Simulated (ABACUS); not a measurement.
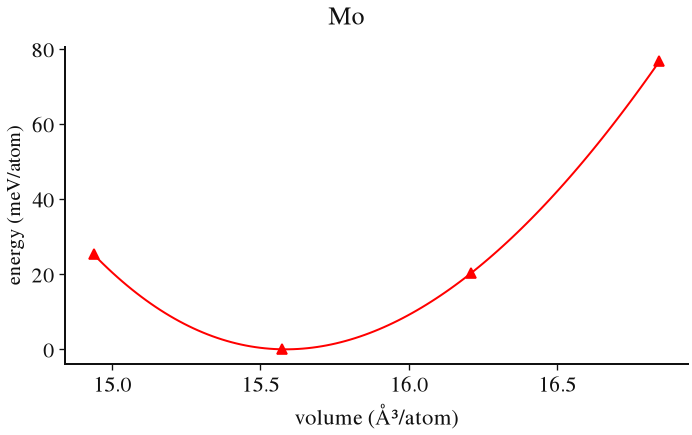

The picture above shows the energy against volume for Mo, space group Im-3m (No. 229).

Structure:
```
Mo
1.0
    -1.58381    1.58381    1.58381
     1.58381   -1.58381    1.58381
     1.58381    1.58381   -1.58381
Mo
1
Direct
  0.00000 0.00000 0.00000
```

How it was computed, with ABACUS 3.10.1: DFT in plane waves or numerical atomic orbitals with pseudopotentials, no spin polarisation; energies at scaled volumes of the given cell, shape and fractions fixed, counted from the fit's minimum, third-order Birch-Murnaghan fit. Level: r2SCAN.

- k mesh: 9×9×9
- occupations: Fermi–Dirac
- smearing width: 0.05 eV
- potentials: SG15 ONCV 1.2 PBE
- wave cutoff: 1361 eV
- density cutoff: 5442 eV
- program settings: basis DZP

From this curve and the settings, what does the calculation give for the pressure at the same points?

The pressure falls from 13.04 GPa at volume 14.94 Å³/atom to −18.18 GPa at 16.85 Å³/atom, and changes sign near 15.59 Å³/atom.

| volume (Å³/atom) | pressure (GPa) |
| --- | --- |
| 14.94 | 13.04 |
| 15.57 | 0.21 |
| 16.21 | −10.01 |
| 16.85 | −18.18 |

Caveats: home made orbitals.

Timing: 4 of the runs behind this (r2SCAN equation of state) took 13 to 16 s of wall time each, on 4 MPI ranks of Intel Xeon Platinum 8375C (Ice Lake). The hosts were shared with other jobs.
